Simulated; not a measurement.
# Quasi-harmonic thermodynamics of C (Diamond, Fd-3m)

Wanted: α(T), C_P(T) and B(T) of C (Diamond) in the quasi-harmonic approximation.

Experimental results on record:
- volume expansion coefficient 3.5 1e-6/K and bulk modulus 442 GPa near room temperature (given in “High-Throughput Prediction of Finite-Temperature Properties using the Quasi-Harmonic Approximation”, 2016, arXiv:1603.06924)

Program: an electronic-structure code. Level of theory: DFT PBE, scalar-relativistic, plane waves, PAW, in the first sound run; inputs show where later runs differ. Results are calculated unless marked as measured.

## 1. Set-up

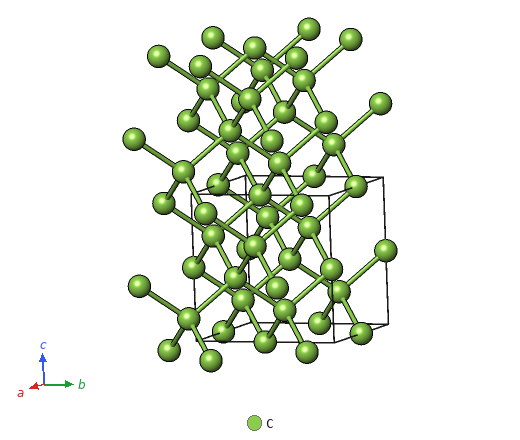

Start, viewed slightly off an axis; carbon green. 2×1×2 cells are drawn. This picture shows the conventional cell, with its axes. Some periodic images of atoms are drawn too.

Structure file:

```cif
data_structure
_symmetry_space_group_name_H-M 'P 1'
_symmetry_Int_Tables_number 1
_cell_length_a 2.5221
_cell_length_b 2.5221
_cell_length_c 2.5221
_cell_angle_alpha 60.000
_cell_angle_beta 60.000
_cell_angle_gamma 60.000
_cell_volume 11.34
loop_
_atom_site_label
_atom_site_type_symbol
_atom_site_fract_x
_atom_site_fract_y
_atom_site_fract_z
_atom_site_occupancy
C1 C 0.00000 0.00000 0.00000 1
C2 C 0.25000 0.25000 0.25000 1
```

## 2. A first coarse run

A cheap single point shows whether the cell is a metal or an insulator and how far it is from rest; that sets the k-mesh and the occupations of what follows.

input.yaml reads:

```yaml
crystal:
  lattice:
    - [0.0, 1.78337, 1.78337]
    - [1.78337, 0.0, 1.78337]
    - [1.78337, 1.78337, 0.0]
  atoms:
    - { symbol: C, position: [0.0, 0.0, 0.0] }
    - { symbol: C, position: [0.25, 0.25, 0.25] }
kpoints:
  mp_grid: { grid: [8, 8, 8] }
hamiltonian:
  xc: pbe
scf:
  occupations: { method: gaussian, width: 0.1 }
output:
  forces: true
  stress: true
  eigenvalues: true
```

The run is started by

```sh
$ dft run input.yaml --threads 4 --pin off --max-ram 8192MiB --backend cpu --events-out ev --progress --plain --runs-dir out
```

Numbers of over 12 decimals in the logs are rounded to 6 here.

What it wrote:

```text
Engine: dft, aarch64-unknown-linux-gnu
Pseudopotentials: kind: paw
Pseudopotential: C, paw, valence charge 4, recommended cutoff 420 eV (normal), C.paw
Functional definition: PBE
  parameter kappa = 0.804
  parameter beta = 0.066725
  exchange = pbe_x(kappa = kappa, mu = beta*pi^2/3)
  correlation = pbe_c(beta = beta)
Crystal: 2 atoms, lattice volume = 11.344 Å³
Basis set: ecut = 420 eV, 229 PW (Γ), exchange–correlation on 36×36×36 points (8 copies of the dense FFT grid, shifted against one another)
Bands: 8, of which v1, the nominal top of the filled ones, is band 4 counted from 1 (3 counted from 0)
Symmetry: 48 space group operations
Space group: Fd-3m (ITA 227), of the structure as read, at distance tolerance 2.2e-5 Å
k-points: 29 of 512
Non-local potential: C, projectors of the file, l = 0: 2, l = 1: 2, l = 2: 1
PAW form: soft (Blöchl's): semilocal exchange-correlation on the pseudo side does not see the compensation charge
PAW one-centre angular grid: C, 110 points (default); XC on 64 Gauss nodes
Initial density: superposition of atomic densities (neutral atoms: chi_scale 0, normalization atom), corrected by the library's trained network
Initial wavefunctions: pseudopotential atomic-orbital guess
Functional: x = pbe(κ = 0.804, μ = 0.219515), c = pbe(β = 0.066725)
SCF iter   1: F=—  HF=-501.614467 eV  |F-HF|=—  |Δ(HF+E_count)|=         —  Δρ=1.76e-3  dr2=9.38e-5  ethr=1.77e-3  ⟨swp⟩=4.6  Hψ=1498  notcnv=0
preconditioner: auto → none  [insulator: Δε(μ)=4.149 eV  Ē_g=19.633 eV  σ=0.100 eV  W_gap=1.00  n_scr=0 (ndim 8)  ℏωp=31.2 eV  f_vac=0.000  D(μ)=0.00/eV (n_scr^D=0)  ε∞_Penn≈3.5]
SCF iter   2: F=—  HF=-501.614569 eV  |F-HF|=—  |Δ(HF+E_count)|=   1.02e-4  Δρ=9.10e-4  dr2=2.64e-5  ethr=1.17e-6  ⟨swp⟩=2.0  Hψ=566  notcnv=0
SCF iter   3: F=—  HF=-501.614620 eV  |F-HF|=—  |Δ(HF+E_count)|=   5.14e-5  Δρ=1.47e-4  dr2=1.61e-6  ethr=3.30e-7  ⟨swp⟩=2.1  Hψ=343  notcnv=0
SCF iter   4: F=—  HF=-501.614620 eV  |F-HF|=—  |Δ(HF+E_count)|=   5.30e-7  Δρ=6.67e-5  dr2=2.97e-7  ethr=2.01e-8  ⟨swp⟩=1.3  Hψ=251  notcnv=0
iter 5 did not close the SCF: its close was put off for the readings that it lacked (scf_convergence_deferred on its scf_iter line)
SCF iter   5: F=-501.614620 eV  HF=-501.614620 eV  |F-HF|=3.68e-10  |Δ(HF+E_count)|=   5.34e-8  Δρ=5.63e-6  dr2=1.60e-9  ethr=3.72e-9  ⟨swp⟩=2.4  Hψ=343  notcnv=0
SCF iter   6: F=-501.614620 eV  HF=-501.614620 eV  |F-HF|=5.40e-12  |Δ(HF+E_count)|=  2.08e-10  Δρ=6.41e-7  dr2=1.59e-11  ethr=2.00e-11  ⟨swp⟩=1.2  Hψ=743  notcnv=0
SCF 1 converged in 6 iterations: F = -501.614620 eV  dr2 = 1.59e-11
  greatest PAW one-centre occupation: 0.644 electrons in one spin orbital (limit 2), on the C atom at site 1 (counted from 0), in its partial waves of l = 0
SCF converged after 6 iterations
Free energy (F): -501.614620 eV
Harris-Foulkes:  -501.614620 eV  (|F-HF|=5.40e-12)
Internal energy: -501.614620 eV  (E = F + TS)
E sigma→0 (E₀):  -501.614620 eV
Fermi energy:    15.386009 eV
--- Per-component energies (eV) ---
  E_band       = 34.709811
  E_kinetic    = 184.543381
  E_local      = -122.406240  (includes V_loc(G=0)·N_el)
  E_nonlocal   = 53.314159
  E_hartree    = 26.771087
  E_xc         = -97.431308
  E_vxc        = -120.956983  (∫ρ·V_xc dr)
  E_paw        = -198.444354  (= ΣΔE_a)
  E_vpaw       = -13.326674  (= ΣTr[D̂ρ^β])
  E_aug_tail   = 0.000018  (compensation charges beyond the density's cutoff)
  E_ewald      = -347.961363
  E_smearing   = -0.000000  (= −TS)
  E_closure    = 0.000000  (closes the sum)
  Σ components = -501.614620   (vs F -501.614620, Δ=0.00e0)
--- Forces (eV/Å), atoms counted from 1 ---
  atom   1  C      0.00000000    -0.00000000    -0.00000000
  atom   2  C      0.00000000    -0.00000000     0.00000000
  max |Σ_I F_I| component: 1.85e-16 eV/Å
--- Stress (GPa, compression-positive) ---
        1.788559       0.000000       0.000000
       -0.000000       1.788559      -0.000000
        0.000000      -0.000000       1.788559
  P = ⅓ Tr σ = 1.7886 GPa (17.886 kbar)
--- Band table (eV; the first three rows and the last of 29) ---
  k-point 0: bands = ["-8.1623", "13.3168", "13.3168", "13.3168", "18.9107", "18.9107", "18.9107", "26.5949"]
  k-point 1: bands = ["-7.7304", "10.9000", "12.6635", "12.6635", "19.7686", "19.7686", "20.1938", "26.9667"]
  k-point 2: bands = ["-6.4476", "6.7233", "11.5668", "11.5668", "21.1105", "21.1105", "21.4552", "27.9172"]
  k-point 28: bands = ["1.3398", "1.3398", "4.9894", "4.9894", "23.9398", "23.9398", "25.6204", "25.6204"]
```

It took 0.38 s on 4 threads of Arm Neoverse N1, shared host; peak memory 0.23 GiB; 0.72 s of CPU time.

In the SCF lines HF is the Harris–Foulkes energy and dr2 the Hartree energy of the density residual, in eV; the loop may stop once dr2 is under the threshold and the program's other checks hold. Hψ counts applications of the Hamiltonian.

A gap read on the k-mesh alone can miss the band edges.

Numbers from this step:

```yaml
pressure: 1.789 GPa
gap_on_the_k_mesh: 4.140 eV
volume_per_atom: 5.672 Å³
```

The start is under 1.8 GPa at this level and looks like an insulator or semiconductor on this mesh.

## 3. Relaxation

The vibrations must be taken about the equilibrium of this functional, not about the starting cell, so the structure is relaxed.

input.yaml, the sections that differ from step 2:

```yaml
kpoints:
  mp_grid: { grid: [12, 12, 12] }
scf:
  occupations: { method: gaussian, width: 0.02 }
output:
  forces: true
  stress: true
  eigenvalues: true
  write_density: true
  write_potential: true
  elf: true
  volumetric_format: npy
relax:
  adjacent_minimum: "off"
  f_tol: 0.005
  max_steps: 80
  cell: { stress_tol: 0.05 }
# crystal, hamiltonian: as in step 2
```

What it wrote:

```text
[...]
Crystal: 2 atoms, lattice volume = 11.344 Å³
Basis set: ecut = 420 eV, 229 PW (Γ), exchange–correlation on 36×36×36 points (8 copies of the dense FFT grid, shifted against one another)
Bands: 8, of which v1, the nominal top of the filled ones, is band 4 counted from 1 (3 counted from 0)
Symmetry: 48 space group operations
[...]
k-points: 72 of 1728
[...]
SCF iter   1: F=—  HF=-501.615463 eV  |F-HF|=—  |Δ(HF+E_count)|=         —  Δρ=1.75e-3  dr2=8.93e-5  ethr=1.77e-3  ⟨swp⟩=5.4  Hψ=3860  notcnv=0
[...]
SCF iter   6: F=-501.615583 eV  HF=-501.615583 eV  |F-HF|=6.71e-12  |Δ(HF+E_count)|=  5.17e-10  Δρ=6.97e-7  dr2=1.88e-11  ethr=2.53e-11  ⟨swp⟩=4.0  Hψ=2508  notcnv=0
SCF 1 converged in 6 iterations: F = -501.615583 eV  dr2 = 1.88e-11
[...]
relax step   1: F+E_penalty+E_count = -501.61558342 eV  Δ(F+E_penalty+E_count) = +0.000e0 eV  max|allowed force component| = 3.759e-17 eV/Å  Δτ_max = 0.0000 Å  P = +1.782 GPa  Ω = 11.344 Å³  (6 SCF iters, accepted)
Crystal: 2 atoms, lattice volume = 11.371 Å³
[...]
iter 1 solved again at ethr=4.90e-7 eV; its pass at ethr=3.10e-3 eV (dr2=3.92e-5 eV) is discarded
[...]
SCF iter   6: F=-501.615618 eV  HF=-501.615618 eV  |F-HF|=1.71e-13  |Δ(HF+E_count)|=  1.69e-11  Δρ=5.36e-8  dr2=2.65e-13  ethr=1.00e-12  ⟨swp⟩=3.1  Hψ=2301  notcnv=0
SCF 2 converged in 6 iterations: F = -501.615618 eV  dr2 = 2.65e-13
[...]
relax step   2: F+E_penalty+E_count = -501.61561825 eV  Δ(F+E_penalty+E_count) = -3.483e-5 eV  max|allowed force component| = 1.665e-16 eV/Å  Δτ_max = 0.0000 Å  P = +0.687 GPa  Ω = 11.371 Å³  energy of the carried Pulay correction = -1.788e-4 eV  (6 SCF iters, dr2 threshold 2.00e-7 eV, accepted)
Crystal: 2 atoms, lattice volume = 11.389 Å³
[...]
SCF iter   6: F=-501.615544 eV  HF=-501.615544 eV  |F-HF|=3.41e-13  |Δ(HF+E_count)|=  7.50e-12  Δρ=3.32e-8  dr2=1.02e-13  ethr=1.00e-12  ⟨swp⟩=4.0  Hψ=2279  notcnv=0
SCF 3 converged in 6 iterations: F = -501.615544 eV  dr2 = 1.02e-13
relax step   3: F+E_penalty+E_count = -501.61554351 eV  Δ(F+E_penalty+E_count) = +7.474e-5 eV  max|allowed force component| = 1.110e-16 eV/Å  Δτ_max = 0.0000 Å  P = +0.003 GPa  Ω = 11.389 Å³  energy of the carried Pulay correction = -2.911e-4 eV  (6 SCF iters, dr2 threshold 2.00e-7 eV, accepted)
[...]
SCF iter   7: F=-501.615749 eV  HF=-501.615749 eV  |F-HF|=1.14e-13  |Δ(HF+E_count)|=    0.00e0  Δρ=2.16e-10  dr2=4.82e-18  ethr=1.00e-12  ⟨swp⟩=2.0  Hψ=1599  notcnv=0
SCF 4 converged in 7 iterations: F = -501.615749 eV  dr2 = 4.82e-18
relax step   4: F+E_penalty+E_count = -501.61574928 eV  Δ(F+E_penalty+E_count) = -2.058e-4 eV  max|allowed force component| = 1.110e-16 eV/Å  Δτ_max = 0.0000 Å  P = +0.044 GPa  Ω = 11.389 Å³  stress off target by 4.36e-2 GPa  SCF on the basis re-selected at this cell (its energy is not comparable with the rows above)  (7 SCF iters)
basis re-selected at this cell: Δ(F+E_penalty+E_count) = -2.058e-4 eV, ΔP = +0.040 GPa vs the last step (what re-selecting the basis moved, of the pressure what is left beyond the Pulay correction that the steps carried, after the strain that the cell walked since its last selection, with what the two solves' SCF thresholds leave and, on support functions, any second-order correction that the steps lacked; it is no m [...]
SCF converged after 7 iterations
Free energy (F): -501.615749 eV
[...]
Internal energy: -501.615749 eV  (E = F + TS)
E sigma→0 (E₀):  -501.615749 eV
Fermi energy:    15.320406 eV
[...]
--- Stress (GPa, compression-positive) ---
        0.043615      -0.000000      -0.000000
       -0.000000       0.043615      -0.000000
       -0.000000      -0.000000       0.043615
  P = ⅓ Tr σ = 0.0436 GPa (0.436 kbar)
--- Band table (eV; the first three rows and the last of 72) ---
[...]
--- Relaxed structure (3 steps of the walk, 3 accepted, 1 SCFs on fresh bases) ---
  F+E_penalty+E_count = -501.61574928 eV   max|allowed force component| = 1.110e-16 eV/Å   (the final SCF, on the basis selected at the relaxed cell)
  cell:  # Å, volume = 11.3889 Å³
    - [0, 1.785737, 1.785737]
    - [1.785737, 0, 1.785737]
    - [1.785737, 1.785737, 0]
  atoms:
    - { symbol: C, position: [0, 0, 0] }
    - { symbol: C, position: [0.250000, 0.250000, 0.250000] }
```

Elapsed: 1.9 s, on 4 threads; peak memory 0.26 GiB.

Relaxation path:

```
step  energy less that of the first step (eV)  largest force component (eV/Å)  pressure (GPa)  volume (Å³)
   1                                   0.0000                          0.0000            1.78        11.34
   2                                   0.0000                          0.0000            0.69        11.37
   3                                   0.0000                          0.0000            0.00        11.39
  4*                                  -0.0002                          0.0000            0.04        11.39
```

Relaxation steps marked * repeat the geometry before them on a plane-wave basis chosen anew for their cell, so energy and pressure can jump there.

Forces are held to the 48 operations that the run works with; a distortion that breaks them can't arise in this run.

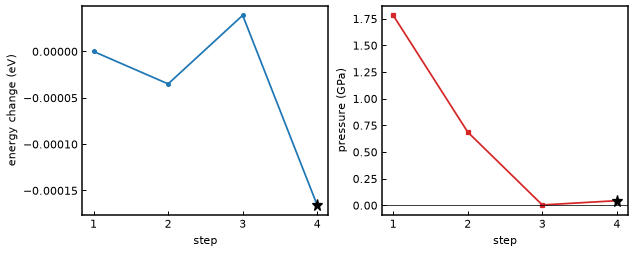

Energy and pressure along the relaxation. Stars mark steps on a basis chosen anew.

```
conventional cell, symmetrised  before  after  change
                         a (Å)   3.567  3.571  +0.1 %
                         b (Å)   3.567  3.571  +0.1 %
                         c (Å)   3.567  3.571  +0.1 %
              volume (Å³/atom)    5.67   5.69  +0.4 %
```

The relaxed structure:

```xyz
2
Lattice="0.0000 1.7857 1.7857 1.7857 0.0000 1.7857 1.7857 1.7857 0.0000" Properties=species:S:1:pos:R:3 pbc="T T T"
C     0.0000    0.0000    0.0000
C     0.8929    0.8929    0.8929
```

Numbers from this step:

- pressure: 0.04361 GPa
- gap on the k-mesh: 4.151 eV
- volume per atom: 5.694 Å³

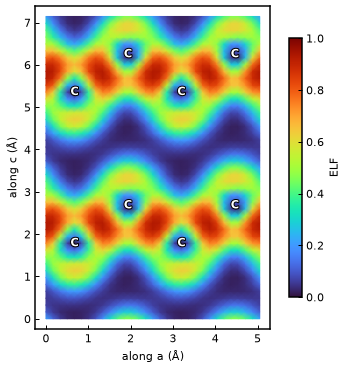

ELF in the ac plane of a cell with a along [110], b along [-110] and c along [001] of the cube at fractional y = 0.000, with atoms of C within 0.2 Å of it. It is the smooth field of the valence electrons, not physical close to the nuclei. The map starts off the cell's origin, so that atoms lie inside it.

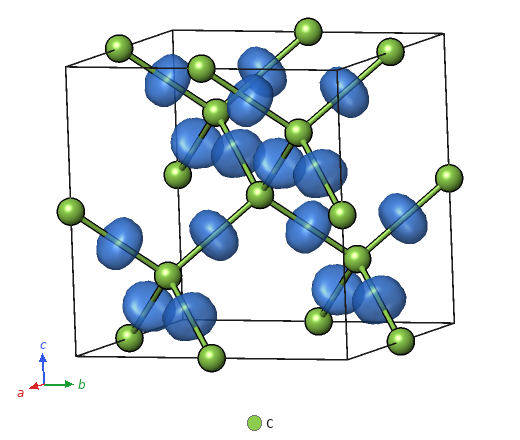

Surface of ELF = 0.85.

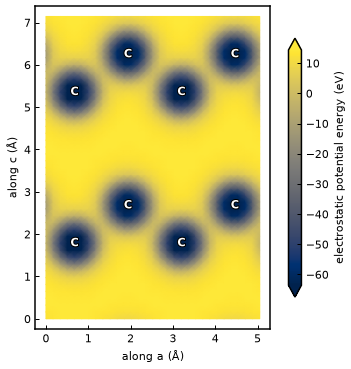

Electrostatic potential energy in the ac plane of a cell with a along [110], b along [-110] and c along [001] of the cube at fractional y = 0.000, with atoms of C within 0.2 Å of it. With pseudopotentials it is smooth inside the atoms' cores, unlike the true potential. The map starts off the cell's origin, so that atoms lie inside it.

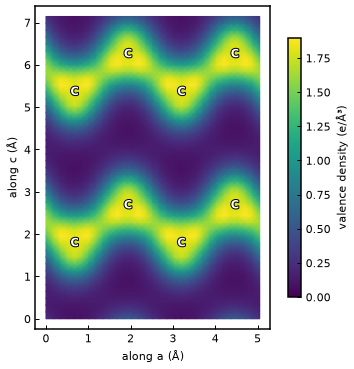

Valence density in the ac plane of a cell with a along [110], b along [-110] and c along [001] of the cube at fractional y = 0.000, with atoms of C within 0.2 Å of it. It is the smooth field of the valence electrons, not physical close to the nuclei. The map starts off the cell's origin, so that atoms lie inside it.

## 4. Tight relaxation

The relaxation is repeated with tighter thresholds on force and stress, since phonons are sensitive to what is left; a change of mesh or smearing in the input moves the cell too.

input.yaml reads:

```yaml
crystal:
  lattice:
    - [0.0, 1.7857368666, 1.7857368666]
    - [1.7857368666, 0.0, 1.7857368666]
    - [1.7857368666, 1.7857368666, 0.0]
  atoms:
    - { symbol: C, position: [0.0, 0.0, 0.0] }
    - { symbol: C, position: [0.25, 0.25, 0.25] }
kpoints:
  mp_grid: { grid: [12, 12, 12] }
hamiltonian:
  xc: pbe
scf:
  occupations: { method: fixed }
output:
  forces: true
  stress: true
  eigenvalues: true
relax:
  adjacent_minimum: "off"
  f_tol: 0.001
  max_steps: 60
  cell: { stress_tol: 0.01 }
```

What it wrote:

```text
[...]
Crystal: 2 atoms, lattice volume = 11.389 Å³
Basis set: ecut = 420 eV, 229 PW (Γ), exchange–correlation on 36×36×36 points (8 copies of the dense FFT grid, shifted against one another)
Bands: 8, of which v1, the nominal top of the filled ones, is band 4 counted from 1 (3 counted from 0)
Symmetry: 48 space group operations
[...]
k-points: 72 of 1728
[...]
-0.000000      -0.000000       0.000047
  P = ⅓ Tr σ = 0.0000 GPa (0.000 kbar)
--- Band table (eV; the first three rows and the last of 72) ---
[...]
--- Relaxed structure (3 steps of the walk, 3 accepted, 1 SCFs on fresh bases) ---
[...]
cell:  # Å, volume = 11.3901 Å³
    - [0, 1.785796, 1.785796]
    - [1.785796, 0, 1.785796]
    - [1.785796, 1.785796, 0]
  atoms:
    - { symbol: C, position: [0, 0, 0] }
    - { symbol: C, position: [0.25, 0.25, 0.25] }
[key lines of the parts left out:]
SCF converged after 3 iterations
Free energy (F): -501.615742 eV
Fermi energy:    13.243173 eV
```

It took 1.6 s on 4 threads; peak memory 0.25 GiB; 4.3 s of CPU time.

Little changed from the start: no atom moved by 0.005 Å and no cell edge by 0.1 %.

Numbers from this step:

```
pressure        : 4.70e-5 GPa
volume per atom : 5.695 Å³
```

The residual pressure is 4.7e-5 GPa, small enough for phonons.

(Continued in part 2 of 4.)

[Logs are printed without paths, hosts, clocks, repeated set-up lines and the standing remarks that a program may print on its own settings, such as how far it seeks lower states.]

[Hosts, paths, dates, database ids (printed as entryN), source tags and the programs' standing remarks are cut or masked in the printed files.]

[A step with changed settings may run another functional than the one named; its input shows which.]
